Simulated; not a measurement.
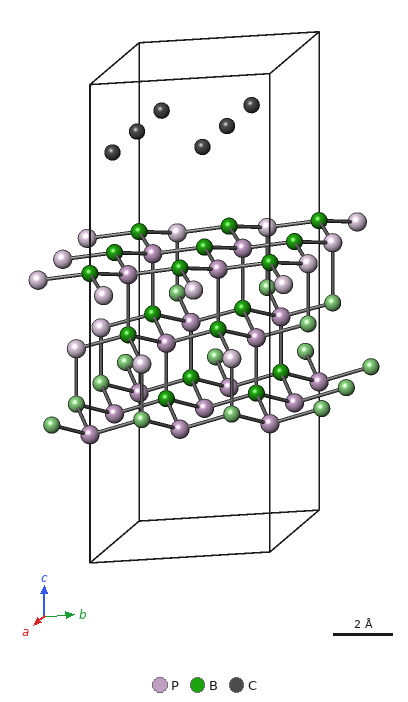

Figure 1. The input geometry (ball-and-stick view of the 2 × 2 repeat of the cell, with the vacuum cut short, seen slightly off an axis; neighbours outside the cell are drawn fainter). An atom can appear more than once, as a periodic image.

**B₃P₃C: single-point calculation (part 1 of 2)**

- system: B₃P₃C (slab, 7 atoms in the cell)
- method: DFT r2SCAN, scalar-relativistic, plane waves, PAW, spin-polarised

The structure derives from an entry of the Crystallography Open Database. It belongs to a series of runs on one base structure; here: C lifted by +3.00 A from its best place. Figures and captions count atoms from 1; the log counts them from 0 in places.

**Input**
```yaml
crystal:
  lattice:
    - [3.2078136916, 0.0, 0.0]
    - [-1.6039068458, 2.7780481475, 0.0]
    - [0.0, 0.0, 24.8931300507]
  atoms:
    - { symbol: P, position: [0.0, 0.0, 0.3414596711] }
    - { symbol: B, position: [0.3333333333, 0.6666666667, 0.367763805] }
    - { symbol: P, position: [0.3333333333, 0.6666666667, 0.446676207] }
    - { symbol: B, position: [0.6666666667, 0.3333333333, 0.4712547945] }
    - { symbol: P, position: [0.6666666667, 0.3333333333, 0.5568916486] }
    - { symbol: B, position: [0.0, 0.0, 0.5711446438] }
    - { symbol: C, position: [0.0, 0.25, 0.741644408], spin: 2.0 }
basis:
  ecutwfc: 500
kpoints:
  mp_grid: { grid: [9, 9, 1] }
hamiltonian:
  xc: r2scan
scf:
  occupations: { method: gaussian, width: 0.05 }
output:
  forces: true
  stress: true
  eigenvalues: true
  populations: true
  write_density: true
  write_potential: true
  elf: true
  volumetric_format: npy
magnetization:
  spin_polarized: true
efield:
  axis: 3
  dipole_correction: true
  ramp_width: 0.04
```

Run on 2 threads of Intel Xeon (Sapphire Rapids), 32 GiB of memory available, shared host.

Launch command:
```bash
dft run input.yaml --threads 2 --pin off --max-ram 5120MiB --backend cpu --events-out ev --progress --plain --runs-dir out
```

**Output**
```
Engine: dft, x86_64-unknown-linux-gnu
Pseudopotentials: kind: paw
Pseudopotential: P, paw, valence charge 5, recommended cutoff 500 eV (meta_gga), P.paw
Pseudopotential: B, paw, valence charge 3, recommended cutoff 500 eV (meta_gga), B.paw
Pseudopotential: C, paw, valence charge 4, recommended cutoff 500 eV (meta_gga), C.paw
Functional definition: r2SCAN
  parameter k0 = 0.174
  parameter k1 = 0.065
  parameter a1 = 4.9479
  exchange = r2scan_x(k0 = k0, k1 = k1, a1 = a1)
  correlation = r2scan_c
Crystal: 7 atoms, lattice volume = 221.834 Å³
Basis set: ecut = 500 eV, 5605 PW (Γ), exchange–correlation on 96×96×768 points (64 copies of the dense FFT grid, shifted against one another)
Bands: 22, of which v1, the nominal top of the filled ones, is band 14 counted from 1 (13 counted from 0)
Symmetry: 1 space group operations
k-points: 41 of 81 (time reversal used)
Non-local potential: P, projectors of the file, l = 0: 2, l = 1: 2, l = 2: 2
Non-local potential: B, projectors of the file, l = 0: 2, l = 1: 2, l = 2: 1
Non-local potential: C, projectors of the file, l = 0: 2, l = 1: 2, l = 2: 1
PAW form: soft (Blöchl's): semilocal exchange-correlation on the pseudo side does not see the compensation charge
PAW frozen core: P, regenerated for the run's functional (the file was generated under x = pbe(κ = 0.804, μ = 0.2195149727645171), c = pbe(β = 0.06672455060314922))
PAW frozen core: B, regenerated for the run's functional (the file was generated under x = pbe(κ = 0.804, μ = 0.2195149727645171), c = pbe(β = 0.06672455060314922))
PAW frozen core: C, regenerated for the run's functional (the file was generated under x = pbe(κ = 0.804, μ = 0.2195149727645171), c = pbe(β = 0.06672455060314922))
PAW one-centre angular grid: P, 302 points (default); XC on 160 Gauss nodes
PAW one-centre angular grid: B, 302 points (default); XC on 160 Gauss nodes
PAW one-centre angular grid: C, 302 points (default); XC on 239 of its mesh's 2573 points in the sphere
Starting moments: Σ|m| = 2 μB on 1 of 7 sites
Initial wavefunctions: pseudopotential atomic-orbital guess
Functional: x = r2scan, c = r2scan; τ floored in thin density (d = 2e-4 eV/Å³)
SCF iter   1: F=—  HF=-2992.934815 eV  |F-HF|=—  |Δ(HF+E_count)|=         —  Δρ=2.71e-2 (↑2.71e-2 ↓2.30e-2)  dr2=1.92e1  dr2_τ=1.59e-1  dr2_m=1.10e-1  M=1.620 μB ∫|m|=1.620 μB  β_m=0.30  ethr=3.10e-3  p=0.000 e·Å  D=4.51e-9 V/Å  ΔV_dip=-0.00 eV  dr2_dipole=9.31e0  V_vac-E_F(+/−)=6.65/6.65 eV  ⟨swp⟩=11.6  Hψ=14315  notcnv=0  defer=9
efield: sawtooth ramp at fractional position 0.0216 (placed from the atoms, in the widest stretch of the axis that holds none; the zero of the levels goes with the place), width 0.0400; the density the first Hamiltonian is built on has a dipole p = 0.000 e·Å; the dipole correction subtracts the counter field D = 4.51e-9 V/Å, which shifts the + side's vacuum level by -0.00 eV against the − side's; the planar-averaged density in the ramp window peaks in size at 3.0e-8 e/Å³
preconditioner: auto → LDOS  [metal: Δε(μ)=0.008 eV  Ē_g=10.265 eV  σ=0.050 eV  W_gap=0.09  n_scr=14 (ndim 8)  ℏωp=13.2 eV  f_vac=0.459  D(μ)=6.72/eV (n_scr^D=48)]
spin=Collinear: LDOS preconditioning applied to the charge; magnetization (m = ρ↑ − ρ↓) channel mixes plain (no charge-response kernel on spin).
SCF iter   2: F=—  HF=-2992.187328 eV  |F-HF|=—  |Δ(HF+E_count)|=   7.47e-1  Δρ=1.65e-2 (↑1.65e-2 ↓1.55e-2)  dr2=8.80e0  dr2_τ=8.80e-3  dr2_m=2.92e-2  M=1.956 μB ∫|m|=1.956 μB  β_m=0.30  ethr=3.10e-3  p=-0.003 e·Å  D=-2.43e-3 V/Å  ΔV_dip=0.06 eV  dr2_dipole=4.31e0  V_vac-E_F(+/−)=6.51/6.45 eV  ⟨swp⟩=2.9  Hψ=3931  notcnv=0  defer=201  κ⁻¹=1.0e0(r=1)
preconditioner: auto → none  [insulator: Δε(μ)=0.058 eV  Ē_g=10.119 eV  σ=0.050 eV  W_gap=0.56  n_scr=14 (ndim 8)  ℏωp=13.2 eV  f_vac=0.457  D(μ)=2.09/eV (n_scr^D=10)  ε∞_Penn≈2.7]
spin-set hold released at iteration 2 (site moments show no strong build): the magnetisation degrees of freedom join the quasi-Newton model from the next iteration; the mixer history was kept
SCF iter   3: F=—  HF=-3004.282022 eV  |F-HF|=—  |Δ(HF+E_count)|=    1.21e1  Δρ=4.59e-2 (↑4.59e-2 ↓3.49e-2)  dr2=4.53e2  dr2_τ=2.71e-1  dr2_m=3.13e-1  M=2.592 μB ∫|m|=2.594 μB  β_m=1.20  ethr=3.10e-3  p=0.272 e·Å  D=2.22e-1 V/Å  ΔV_dip=-5.51 eV  dr2_dipole=2.70e2  V_vac-E_F(+/−)=5.29/10.81 eV  ⟨swp⟩=6.4  Hψ=7284  notcnv=0  defer=146  κ⁻¹=2.7e-3(r=2)
SCF iter   4: F=—  HF=-2991.838553 eV  |F-HF|=—  |Δ(HF+E_count)|=    1.24e1  Δρ=1.50e-2 (↑1.50e-2 ↓6.41e-3)  dr2=6.30e0  dr2_τ=2.16e-2  dr2_m=9.12e-2  M=1.999 μB ∫|m|=2.052 μB  β_m=1.20  ethr=3.10e-3  p=-0.031 e·Å  D=-2.49e-2 V/Å  ΔV_dip=0.62 eV  dr2_dipole=2.95e0  V_vac-E_F(+/−)=7.00/6.38 eV  ⟨swp⟩=5.0  Hψ=4774  notcnv=0  defer=194  κ⁻¹=5.3e-4(r=3)
SCF iter   5: F=—  HF=-2991.703675 eV  |F-HF|=—  |Δ(HF+E_count)|=   1.35e-1  Δρ=6.11e-3 (↑6.11e-3 ↓3.54e-3)  dr2=1.49e0  dr2_τ=2.33e-3  dr2_m=7.44e-3  M=2.504 μB ∫|m|=2.613 μB  β_m=1.20  ethr=3.10e-3  p=0.008 e·Å  D=6.66e-3 V/Å  ΔV_dip=-0.17 eV  dr2_dipole=6.13e-1  V_vac-E_F(+/−)=6.35/6.51 eV  ⟨swp⟩=2.1  Hψ=2840  notcnv=0  defer=182  κ⁻¹=8.7e-5(r=4)
SCF iter   6: F=—  HF=-2991.693510 eV  |F-HF|=—  |Δ(HF+E_count)|=   1.02e-2  Δρ=2.99e-3 (↑2.99e-3 ↓2.87e-3)  dr2=1.53e-1  dr2_τ=5.32e-4  dr2_m=3.07e-3  M=2.416 μB ∫|m|=2.681 μB  β_m=1.20  ethr=3.10e-3  p=-0.013 e·Å  D=-1.04e-2 V/Å  ΔV_dip=0.26 eV  dr2_dipole=3.43e-3  V_vac-E_F(+/−)=6.47/6.22 eV  ⟨swp⟩=2.0  Hψ=2757  notcnv=0  defer=187  κ⁻¹=3.0e-5(r=5)
SCF iter   7: F=—  HF=-2991.714049 eV  |F-HF|=—  |Δ(HF+E_count)|=   2.05e-2  Δρ=2.36e-3 (↑1.50e-3 ↓2.36e-3)  dr2=6.17e-2  dr2_τ=2.91e-4  dr2_m=3.49e-3  M=2.239 μB ∫|m|=2.781 μB  β_m=1.20  ethr=5.45e-4  p=-0.013 e·Å  D=-1.02e-2 V/Å  ΔV_dip=0.25 eV  dr2_dipole=3.83e-2  V_vac-E_F(+/−)=6.39/6.13 eV  ⟨swp⟩=3.1  Hψ=2695  notcnv=0  defer=193  κ⁻¹=4.4e-6(r=6)
SCF iter   8: F=—  HF=-2991.769282 eV  |F-HF|=—  |Δ(HF+E_count)|=   5.52e-2  Δρ=4.44e-3 (↑4.44e-3 ↓1.51e-3)  dr2=4.22e-1  dr2_τ=1.47e-3  dr2_m=1.43e-2  M=2.009 μB ∫|m|=3.116 μB  β_m=1.20  ethr=2.20e-4  p=-0.001 e·Å  D=-4.63e-4 V/Å  ΔV_dip=0.01 eV  dr2_dipole=2.89e-1  V_vac-E_F(+/−)=6.18/6.17 eV  ⟨swp⟩=3.1  Hψ=3831  notcnv=0  defer=192  κ⁻¹=2.6e-6(r=7)
SCF iter   9: F=—  HF=-2991.781176 eV  |F-HF|=—  |Δ(HF+E_count)|=   1.19e-2  Δρ=4.04e-3 (↑4.04e-3 ↓8.81e-4)  dr2=5.10e-1  dr2_τ=1.06e-3  dr2_m=9.78e-3  M=2.000 μB ∫|m|=3.190 μB  β_m=1.20  ethr=2.20e-4  p=-0.006 e·Å  D=-4.82e-3 V/Å  ΔV_dip=0.12 eV  dr2_dipole=3.88e-1  V_vac-E_F(+/−)=6.20/6.08 eV  ⟨swp⟩=1.9  Hψ=2200  notcnv=0  defer=186  κ⁻¹=7.1e-7(r=8)
SCF iter  10: F=—  HF=-2991.786589 eV  |F-HF|=—  |Δ(HF+E_count)|=   5.41e-3  Δρ=2.30e-3 (↑2.30e-3 ↓6.41e-4)  dr2=2.00e-1  dr2_τ=3.32e-4  dr2_m=2.60e-3  M=2.000 μB ∫|m|=3.235 μB  β_m=1.20  ethr=2.20e-4  p=-0.019 e·Å  D=-1.55e-2 V/Å  ΔV_dip=0.39 eV  dr2_dipole=1.48e-1  V_vac-E_F(+/−)=6.23/5.84 eV  ⟨swp⟩=3.1  Hψ=3228  notcnv=0  defer=184  κ⁻¹=4.6e-7(r=8)
SCF iter  11: F=—  HF=-2991.784011 eV  |F-HF|=—  |Δ(HF+E_count)|=   2.58e-3  Δρ=9.84e-4 (↑9.84e-4 ↓4.89e-4)  dr2=2.19e-2  dr2_τ=8.17e-5  dr2_m=6.21e-4  M=2.000 μB ∫|m|=3.187 μB  β_m=1.20  ethr=2.20e-4  p=-0.029 e·Å  D=-2.40e-2 V/Å  ΔV_dip=0.60 eV  dr2_dipole=6.68e-3  V_vac-E_F(+/−)=6.27/5.68 eV  ⟨swp⟩=2.3  Hψ=2605  notcnv=0  defer=178  κ⁻¹=6.0e-7(r=8)
SCF iter  12: F=—  HF=-2991.784432 eV  |F-HF|=—  |Δ(HF+E_count)|=   4.21e-4  Δρ=9.44e-4 (↑9.44e-4 ↓3.00e-4)  dr2=2.13e-2  dr2_τ=5.83e-5  dr2_m=5.60e-4  M=2.000 μB ∫|m|=3.109 μB  β_m=1.20  ethr=7.82e-5  p=-0.031 e·Å  D=-2.52e-2 V/Å  ΔV_dip=0.63 eV  dr2_dipole=1.63e-2  V_vac-E_F(+/−)=6.33/5.70 eV  ⟨swp⟩=2.0  Hψ=2262  notcnv=0  defer=172  κ⁻¹=1.1e-5(r=8)
SCF iter  13: F=—  HF=-2991.784409 eV  |F-HF|=—  |Δ(HF+E_count)|=   2.32e-5  Δρ=4.29e-4 (↑4.29e-4 ↓2.10e-4)  dr2=4.53e-3  dr2_τ=1.39e-5  dr2_m=7.59e-5  M=2.000 μB ∫|m|=3.123 μB  β_m=1.20  ethr=7.62e-5  p=-0.028 e·Å  D=-2.26e-2 V/Å  ΔV_dip=0.56 eV  dr2_dipole=2.77e-3  V_vac-E_F(+/−)=6.31/5.75 eV  ⟨swp⟩=1.5  Hψ=1801  notcnv=0  defer=172  κ⁻¹=5.9e-5(r=8)
SCF iter  14: F=—  HF=-2991.784392 eV  |F-HF|=—  |Δ(HF+E_count)|=   1.68e-5  Δρ=1.21e-4 (↑1.21e-4 ↓1.17e-4)  dr2=7.70e-4  dr2_τ=1.21e-6  dr2_m=5.79e-6  M=2.000 μB ∫|m|=3.138 μB  β_m=1.20  ethr=1.62e-5  p=-0.026 e·Å  D=-2.13e-2 V/Å  ΔV_dip=0.53 eV  dr2_dipole=4.80e-4  V_vac-E_F(+/−)=6.30/5.77 eV  ⟨swp⟩=1.6  Hψ=1691  notcnv=0  defer=172  κ⁻¹=2.9e-5(r=8)
SCF iter  15: F=—  HF=-2991.784414 eV  |F-HF|=—  |Δ(HF+E_count)|=   2.14e-5  Δρ=8.43e-5 (↑8.43e-5 ↓4.68e-5)  dr2=5.76e-4  dr2_τ=4.79e-7  dr2_m=3.09e-6  M=2.000 μB ∫|m|=3.119 μB  β_m=1.20  ethr=2.75e-6  p=-0.026 e·Å  D=-2.10e-2 V/Å  ΔV_dip=0.52 eV  dr2_dipole=3.47e-4  V_vac-E_F(+/−)=6.30/5.78 eV  ⟨swp⟩=2.3  Hψ=2250  notcnv=0  defer=172  κ⁻¹=6.2e-6(r=8)
SCF iter  16: F=—  HF=-2991.784410 eV  |F-HF|=—  |Δ(HF+E_count)|=   3.50e-6  Δρ=4.26e-5 (↑4.26e-5 ↓2.43e-5)  dr2=2.83e-5  dr2_τ=1.13e-7  dr2_m=8.14e-7  M=2.000 μB ∫|m|=3.124 μB  β_m=1.20  ethr=2.06e-6  p=-0.026 e·Å  D=-2.09e-2 V/Å  ΔV_dip=0.52 eV  dr2_dipole=8.70e-6  V_vac-E_F(+/−)=6.30/5.78 eV  ⟨swp⟩=1.0  Hψ=1618  notcnv=0  defer=172  κ⁻¹=1.1e-5(r=8)
SCF iter  17: F=—  HF=-2991.784471 eV  |F-HF|=—  |Δ(HF+E_count)|=   6.09e-5  Δρ=1.34e-5 (↑1.34e-5 ↓1.29e-5)  dr2=1.50e-6  dr2_τ=9.82e-9  dr2_m=2.73e-8  M=2.000 μB ∫|m|=3.125 μB  β_m=1.20  ethr=1.01e-7  p=-0.026 e·Å  D=-2.09e-2 V/Å  ΔV_dip=0.52 eV  dr2_dipole=5.84e-7  V_vac-E_F(+/−)=6.30/5.78 eV  ⟨swp⟩=1.7  Hψ=2017  notcnv=0  defer=174  κ⁻¹=2.5e-6(r=8)
SCF iter  18: F=—  HF=-2991.784472 eV  |F-HF|=—  |Δ(HF+E_count)|=   4.47e-7  Δρ=1.51e-5 (↑1.51e-5 ↓5.38e-6)  dr2=4.49e-6  dr2_τ=1.80e-8  dr2_m=1.13e-7  M=2.000 μB ∫|m|=3.125 μB  β_m=1.20  ethr=5.36e-9  p=-0.026 e·Å  D=-2.09e-2 V/Å  ΔV_dip=0.52 eV  dr2_dipole=1.40e-6  V_vac-E_F(+/−)=6.30/5.78 eV  ⟨swp⟩=2.1  Hψ=2762  notcnv=0  defer=174  κ⁻¹=8.8e-7(r=8)
SCF iter  19: F=-2991.784472 eV  HF=-2991.784472 eV  |F-HF|=4.94e-9  |Δ(HF+E_count)|=   2.37e-7  Δρ=2.49e-6 (↑2.49e-6 ↓2.33e-6)  dr2=4.94e-8  dr2_τ=3.25e-10  dr2_m=3.95e-10  M=2.000 μB ∫|m|=3.125 μB  ethr=3.57e-10  p=-0.026 e·Å  D=-2.09e-2 V/Å  ΔV_dip=0.52 eV  dr2_dipole=4.70e-9  V_vac-E_F(+/−)=6.30/5.78 eV  ⟨swp⟩=20.1  Hψ=19018  notcnv=0
SCF 1 converged in 19 iterations: F = -2991.784472 eV  dr2 = 4.94e-8
  greatest PAW one-centre occupation: 0.797 electrons in one spin orbital (limit 2), on the C atom at site 6 (counted from 0), in its partial waves of l = 0
```

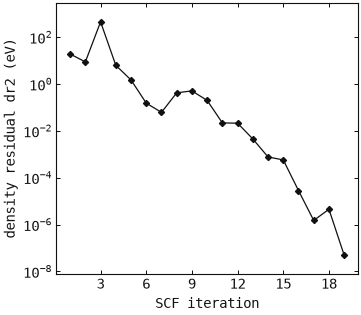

Figure 2. Convergence of the self-consistent field: density residual dr2 against the SCF iteration. The residual falls unevenly and jumps up by a factor of two or more 3 times on the way down.

Timing: the r2SCAN single point behind this (7 atoms in its input) took 62 s of wall time on 2 threads of Intel Xeon Platinum 8488C (Sapphire Rapids). The machine was shared with other jobs. The program was a development build.
